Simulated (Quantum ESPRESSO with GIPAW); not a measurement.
# KBr: what the functional does to the shieldings

KBr in the cubic space group Fm3̄m. The magnetic shielding tensors come from the GIPAW calculations (PBEsol, PBE and revPBE, Quantum ESPRESSO), after atoms and cell had been relaxed. Atoms, cutoff and mesh are the same in all of them. The shieldings leave out the macroscopic shape term, which is the same for all sites.

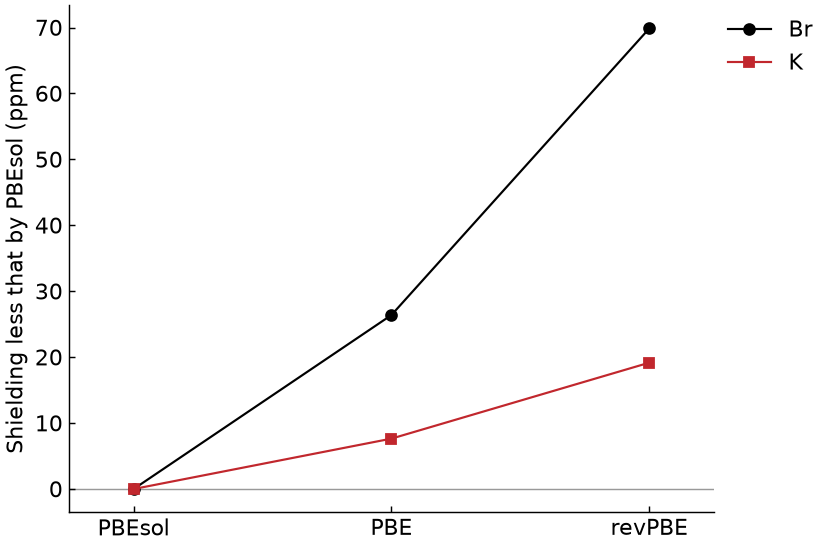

```
site        neighbours  PBEsol (ppm)  PBE (ppm)  revPBE (ppm)
  Br   six K at 3.35 Å        2661.5     2687.9        2731.4
   K  six Br at 3.35 Å        1153.8     1161.5        1173.0
```

Br answers more to the functional: its shielding spans 69.9 ppm, that of K only 19.2 ppm. Shieldings of different functionals shouldn't be mixed: a shift needs its reference from the same one.

Measured cost of this study's runs, whether or not they are used above (KBr, 2 atoms, k-mesh 6×6×6, cutoff 55 Ry), all on 2 MPI ranks of Arm Neoverse N1, shared host:

| program | run | level | wall time |
| --- | --- | --- | --- |
| Quantum ESPRESSO's pw.x | SCF | PBE | 23 s |
| Quantum ESPRESSO's gipaw.x | NMR shieldings | PBE | 3 min |
| Quantum ESPRESSO's pw.x | SCF | PBEsol | 22 s |
| Quantum ESPRESSO's gipaw.x | NMR shieldings | PBEsol | 3 min |
| Quantum ESPRESSO's pw.x | SCF | revPBE | 24 s |
| Quantum ESPRESSO's gipaw.x | NMR shieldings | revPBE | 3 min |

Each time is that of one step. Some steps read the files of earlier runs, which need not all be listed here.

[This study's Quantum ESPRESSO runs used a patched development version (8.0dev).]
